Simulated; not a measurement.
**BH2+ (singlet): one geometry, many settings at scale of all distances = 1.000**

Aim: run BH2+ (singlet) at one geometry under a spread of methods and options, and see what each costs and gives.

Method: the settings change from run to run; program: unnamed code, Gaussian basis.

17 further runs of the same task are left out: 9 that didn't finish, 8 set aside as unsound or not needed.

### 1 The system

The geometry derives from a PBE0/def2-TZVP stationary point (not a proven minimum). All distances are scaled together.

3 atoms, charge 1, spin multiplicity 1.

Atoms are counted from 1 here; the program's logs count them from 0.

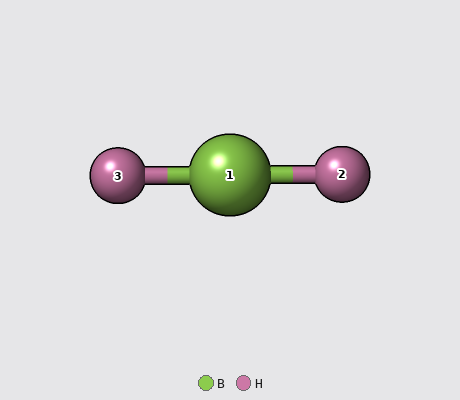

The structure; boron green, hydrogen pink; atoms are numbered from 1 in the order of the file.

### 2 CISD/6-31++G**

Input file in.yaml:

```yaml
crystal:
  periodic: [false, false, false]
  atoms:
    - {symbol: B, position_ang: [0.000000, 0.000000, 0.000000]}
    - {symbol: H, position_ang: [0.000000, 0.000000, -1.179181]}
    - {symbol: H, position_ang: [0.000000, 0.000000, 1.179181]}
basis:
  gaussian: {orbitals: "6-31++G**"}
total_charge: 1
correlation: {active_space: {ras: {orbitals: [3, 0, 28], electrons: 6, max_holes: 2, max_particles: 2}, fixed_orbitals: true}}
```

On the command line:

```console
> dft run in.yaml --threads 1 --pin off --events-out ev --progress --plain --max-ram 2393MiB
```

What it wrote:

```text
Functional definition: HF
  name "HF"
  cite "Fock, Z. Phys. 61, 126 (1930) doi:10.1007/BF01340294"
  parent pbe
  exchange = exact_x
  correlation = 0
281 factors; integrals over basis functions are off by at most 8.7e-4 eV
mean field evaluation 1: about -692.8684 eV, gradient 7.9e0 eV
mean field evaluation 2: about -692.8666 eV, gradient 7.9e0 eV
mean field evaluation 4: about -693.1685 eV, gradient 1.3e-1 eV
mean field evaluation 8: about -693.1685 eV, gradient 7.5e-5 eV
mean field -693.16848543 eV, -25.4734719932 hartree, gradient 1.0e-6 eV, S^2 0.000000; 0 other end points of the search recorded, 0 dependent functions left out
reference -693.16848543 eV, -25.4734719932 hartree; 3, 3 occupied and 28, 28 virtual orbitals, 281 factors
state -695.27026321 eV, -25.5507109019 hartree
Total energy: -695.27026321 eV, -25.5507109019 hartree
```

Run time: 0.57 s. Hardware: 1 thread of Arm Neoverse V2, shared host.

From the report: 1,809 determinants.

### 3 BCCD on UHF/aug-cc-pVDZ

Input file in.yaml:

```yaml
crystal:
  periodic: [false, false, false]
  atoms:
    - {symbol: B, position_ang: [0.000000, 0.000000, 0.000000]}
    - {symbol: H, position_ang: [0.000000, 0.000000, -1.179181]}
    - {symbol: H, position_ang: [0.000000, 0.000000, 1.179181]}
basis:
  gaussian: {orbitals: aug-cc-pVDZ}
total_charge: 1
magnetization: {spin_polarized: true, initial_magnetization: 0}
correlation: {method: bccd, electrons: all, diis_vectors: 2}
scf: {lower_state_search: off}
```

The command is unchanged.

What it wrote, shortened:

```text
Functional definition: HF
  name "HF"
  cite "Fock, Z. Phys. 61, 126 (1930) doi:10.1007/BF01340294"
  parent pbe
[...]
400 factors; integrals over basis functions are off by at most 2.0e-4 eV
[...]
mean field -693.14673540 eV, -25.4726726942 hartree, gradient 3.4e-6 eV, S^2 0.000000; 0 other end points of the search recorded, 0 dependent functions left out
reference -693.14673540 eV, -25.4726726942 hartree; 3, 3 occupied and 38, 38 virtual orbitals, 400 factors
second order -1.58923682 eV of doubles, -0.00000000 eV of singles
cycle   1  -1.93879052 eV  change   -3.5e-1 eV  update   4.0e-2
[...]
cycle   8  -2.07728115 eV  change   -8.5e-7 eV  update   6.2e-6
Total energy: -695.22401655 eV, -25.5490113686 hartree
Checks for a lower state left out: stability, starts, cluster_reference, orbital_swaps, neighbouring_geometries, increment
```

Wall time 0.48 s (1 thread of Arm Neoverse V2, shared host).

From the report: ⟨S²⟩ of the determinant 0.000 (pure singlet: 0.00); correlation -2.0773 eV; largest double amplitude 0.06.

### 4 CCSD(T)/def2-SVP

Input file in.yaml:

```yaml
crystal:
  periodic: [false, false, false]
  atoms:
    - {symbol: B, position_ang: [0.000000, 0.000000, 0.000000]}
    - {symbol: H, position_ang: [0.000000, 0.000000, -1.179181]}
    - {symbol: H, position_ang: [0.000000, 0.000000, 1.179181]}
basis:
  gaussian: {orbitals: def2-SVP}
total_charge: 1
magnetization: {spin_polarized: true, initial_magnetization: 0}
hamiltonian: {xc: {name: PBE0}}
correlation: {method: ccsd_t, electrons: all}
output: {forces: true}
```

The command is unchanged.

What it wrote, shortened:

```text
Functional definition: PBE0
  name "PBE0"
  cite "Adamo & Barone, J. Chem. Phys. 110, 6158 (1999) doi:10.1063/1.478522"
  cite "Perdew, Burke & Ernzerhof, Phys. Rev. Lett. 77, 3865 (1996) doi:10.1103/PhysRevLett.77.3865"
  parent pbe
[...]
250 factors; integrals over basis functions are off by at most 8.3e-4 eV
[...]
mean field -695.42576714 eV, -25.5564255661 hartree, gradient 4.5e-6 eV, S^2 0.000000; 0 other end points of the search recorded, 0 dependent functions left out
reference -692.42200657 eV, -25.4460394008 hartree; 3, 3 occupied and 21, 21 virtual orbitals, 250 factors
second order -1.59702624 eV of doubles, -0.03919572 eV of singles
cycle   1  -1.96593798 eV  change   -3.3e-1 eV  update   3.7e-2
[...]
cycle   8  -2.08983263 eV  change    2.9e-6 eV  update   1.4e-6
perturbative correction -0.01946854 eV, -0.0007154556 hartree
[...]
Total energy: -694.53130773 eV, -25.5235547889 hartree
Atom 0 at     0.000000     0.000000     0.000000 Å, force     0.000000     0.000000    -0.000000 eV/Å
Atom 1 at     0.000000     0.000000    -1.179181 Å, force     0.000000    -0.000000    -0.258287 eV/Å
Atom 2 at     0.000000     0.000000     1.179181 Å, force     0.000000    -0.000000     0.258287 eV/Å
Dipole moment:    -0.000000     0.000000    -0.000000 e Å
```

Wall time 0.75 s (1 thread of Arm Neoverse V2, shared host).

From the report: ⟨S²⟩ of the determinant 0.000 (pure singlet: 0.00); correlation -2.1093 eV; T1 0.007; largest double amplitude 0.06. The orbitals are Kohn-Sham ones, so correlation energy and T1 don't compare with those on Hartree-Fock orbitals.

### 5 CCSDT(Q)/def2-mTZVP

Input file in.yaml:

```yaml
crystal:
  periodic: [false, false, false]
  atoms:
    - {symbol: B, position_ang: [0.000000, 0.000000, 0.000000]}
    - {symbol: H, position_ang: [0.000000, 0.000000, -1.179181]}
    - {symbol: H, position_ang: [0.000000, 0.000000, 1.179181]}
basis:
  gaussian: {orbitals: def2-mTZVP}
total_charge: 1
magnetization: {spin_polarized: false}
hamiltonian: {xc: {name: r2SCAN}}
correlation: {method: ccsdt_q, electrons: outside_noble_gas}
scf: {lower_state_search: light}
output: {forces: true}
```

Launched as before.

What it wrote, shortened:

```text
Functional definition: r2SCAN
  name "r2SCAN"
  cite "Furness, Kaplan, Ning, Perdew & Sun, J. Phys. Chem. Lett. 11, 8208 (2020) doi:10.1021/acs.jpclett.0c02405"
  cite "Furness, Kaplan, Ning, Perdew & Sun, J. Phys. Chem. Lett. 11, 9248 (2020) doi:10.1021/acs.jpclett.0c03077"
  parent r2scan
[...]
407 factors; integrals over basis functions are off by at most 2.4e-7 eV
[...]
mean field -696.66729610 eV, -25.6020509135 hartree, gradient 1.6e-6 eV, S^2 0.000000; 0 other end points of the search recorded, 0 dependent functions left out
1 core orbitals not correlated: weight in the atoms' cores, before any rotation towards them, 1.000 or more for the frozen orbitals, at most 0.000 for the correlated occupied ones
reference -693.14227473 eV, -25.4725087674 hartree; 2, 2 occupied and 22, 22 virtual orbitals, 407 factors
second order -1.34897751 eV of doubles, -0.03344819 eV of singles
cycle   1  -1.64882787 eV  change   -2.7e-1 eV  update   3.6e-2
[...]
cycle  10  -1.78259927 eV  change   -1.3e-7 eV  update   1.5e-7
perturbative correction -0.00033444 eV, -0.0000122906 hartree
[...]
Total energy: -694.92520844 eV, -25.5380303728 hartree
Atom 0 at     0.000000     0.000000     0.000000 Å, force     0.000000     0.000000     0.000000 eV/Å
Atom 1 at     0.000000     0.000000    -1.179181 Å, force    -0.000000     0.000000     0.192353 eV/Å
Atom 2 at     0.000000     0.000000     1.179181 Å, force     0.000000    -0.000000    -0.192353 eV/Å
Dipole moment:     0.000000     0.000000     0.000000 e Å
```

Wall time 1.8 s (1 thread of Arm Neoverse V2, shared host).

From the report: correlation -1.7829 eV; T1 0.006; largest double amplitude 0.06. The orbitals are Kohn-Sham ones, so correlation energy and T1 don't compare with those on Hartree-Fock orbitals.

### 6 CCSDT(Q)/B/aug-cc-pVDZ

Input file in.yaml:

```yaml
crystal:
  periodic: [false, false, false]
  atoms:
    - {symbol: B, position_ang: [0.000000, 0.000000, 0.000000]}
    - {symbol: H, position_ang: [0.000000, 0.000000, -1.179181]}
    - {symbol: H, position_ang: [0.000000, 0.000000, 1.179181]}
basis:
  gaussian: {orbitals: aug-cc-pVDZ}
total_charge: 1
magnetization: {spin_polarized: false}
hamiltonian: {xc: {name: PBE0}}
correlation: {method: ccsdt_q_b, electrons: outside_noble_gas}
output: {forces: true}
```

Launched as before.

What it wrote, shortened:

```text
Functional definition: PBE0
  name "PBE0"
  cite "Adamo & Barone, J. Chem. Phys. 110, 6158 (1999) doi:10.1063/1.478522"
  cite "Perdew, Burke & Ernzerhof, Phys. Rev. Lett. 77, 3865 (1996) doi:10.1103/PhysRevLett.77.3865"
  parent pbe
[...]
637 factors; integrals over basis functions are off by at most 1.4e-7 eV
[...]
mean field -696.09108766 eV, -25.5808756439 hartree, gradient 1.2e-6 eV, S^2 0.000000; 0 other end points of the search recorded, 0 dependent functions left out
1 core orbitals not correlated: weight in the atoms' cores, before any rotation towards them, 1.000 or more for the frozen orbitals, at most 0.000 for the correlated occupied ones
reference -693.08996452 eV, -25.4705864030 hartree; 2, 2 occupied and 38, 38 virtual orbitals, 637 factors
second order -1.56727970 eV of doubles, -0.03296443 eV of singles
cycle   1  -1.94460120 eV  change   -3.4e-1 eV  update   4.1e-2
[...]
cycle  10  -2.10363491 eV  change    3.0e-9 eV  update   4.1e-7
perturbative correction -0.00043797 eV, -0.0000160951 hartree
[...]
Total energy: -695.19403741 eV, -25.5479096553 hartree
Atom 0 at     0.000000     0.000000     0.000000 Å, force     0.000000    -0.000000    -0.000000 eV/Å
Atom 1 at     0.000000     0.000000    -1.179181 Å, force    -0.000000    -0.000000    -0.253071 eV/Å
Atom 2 at     0.000000     0.000000     1.179181 Å, force     0.000000     0.000000     0.253071 eV/Å
Dipole moment:     0.000000     0.000000    -0.000000 e Å
```

It took 7 s on 1 thread of Arm Neoverse V2, shared host; peak memory 0.33 GiB.

From the report: correlation -2.1041 eV; T1 0.009; largest double amplitude 0.06. The orbitals are Kohn-Sham ones, so correlation energy and T1 don't compare with those on Hartree-Fock orbitals.

### 7 All runs side by side

```
                                    level         correlated  functions  energy (eV)    time
                           CISD/6-31++G**                all         31    -695.2703  0.57 s
                  BCCD on UHF/aug-cc-pVDZ                all         41    -695.2240  0.48 s
      CCSD(T)/def2-SVP (on PBE0 orbitals)                all         24    -694.5313  0.75 s
 CCSDT(Q)/def2-mTZVP (on r2SCAN orbitals)  outside noble gas         25    -694.9252   1.8 s
CCSDT(Q)/B/aug-cc-pVDZ (on PBE0 orbitals)  outside noble gas         41    -695.1940     7 s
```

### 8 What came out

```
quantity                                           value
    runs                                               5
quickest                 BCCD on UHF/aug-cc-pVDZ, 0.48 s
 slowest  CCSDT(Q)/B/aug-cc-pVDZ (on PBE0 orbitals), 7 s
```

What this shows: Total energies in different bases, with other cores or another treatment of relativity can't be set against each other. CCSDT(Q)/B/aug-cc-pVDZ (on PBE0 orbitals) took 15 times as long as BCCD on UHF/aug-cc-pVDZ; the jobs differ in more than the method.
